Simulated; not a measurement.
Input of the run:

```
crystal:
  lattice:
    - [-2.0504760938, 2.0504760938, 3.4029308961]
    - [2.0504760938, -2.0504760938, 3.4029308961]
    - [2.0504760938, 2.0504760938, -3.4029308961]
  atoms:
    - { symbol: Sr, position: [0.0, 0.0, 0.0] }
    - { symbol: C, position: [0.4079583378, 0.4079583378, 0.0] }
    - { symbol: C, position: [0.5920416622, 0.5920416622, 0.0] }
kpoints:
  mp_grid: { grid: [8, 8, 8] }
  band_path:
    path:
      - [0.0, 0.0, 0.0]
      - [0.0, 0.0, 0.5]
      - [0.25, 0.25, 0.25]
      - [0.0, 0.5, 0.0]
      - [0.5, 0.5, -0.5]
      - [0.3407701743, 0.6592298257, -0.3407701743]
      - [-0.3407701743, 0.3407701743, 0.3407701743]
      - [-0.1815403486, 0.1815403486, 0.5]
      - [0.5, 0.5, -0.1815403486]
      - [0.390625, 0.390625, -0.390625]
    npoints: 1
hamiltonian:
  xc: pbe
scf:
  occupations: { method: fixed }
  n_extra_bands: 8
magnetization:
  noncollinear: true
  spin_orbit: true
output:
  forces: true
  stress: true
  eigenvalues: true
  write_density: true
  write_potential: true
  elf: true
  volumetric_format: npy
```

Launched with:
```bash
dft run input.yaml --threads 2 --pin off --max-ram 2211MiB --backend cpu --events-out ev --progress --plain --runs-dir out
```

What will the density of states look like?

There is a gap; over the k points computed it is 1.69 eV (indirect; the smallest direct gap is 2.47 eV). The upper group of valence states starts about 3.7 eV under the valence-band top, with a gap beneath it; it holds about 8 electrons a cell. Within the window shown, the tallest peak of the filled states lies 1.5 eV under the valence-band top, at about 4.4 states per eV and cell.

The atoms aren't at rest in this cell (largest force 0.6 eV/Å), so the relaxed material can differ.

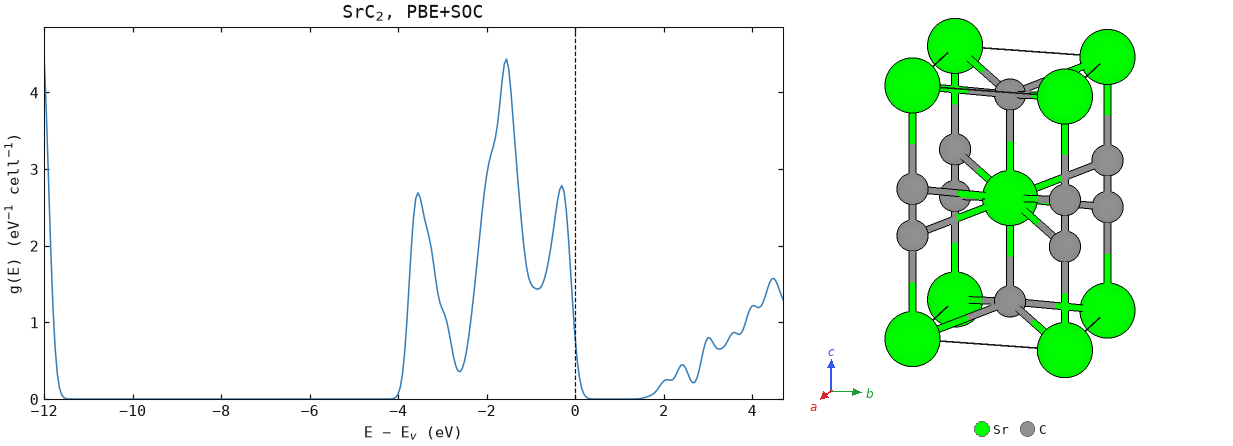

Density of states, beside the structure. Energies are counted from the top of the valence band. The curve is built from the levels of the k mesh with Gaussians 0.3 eV wide, which also blur the band edges.

Timing: the calculation behind this (3 atoms in its input) took 21 s on 2 threads of Arm Neoverse N1. The host was shared, so the time is rough. The program was a development build.
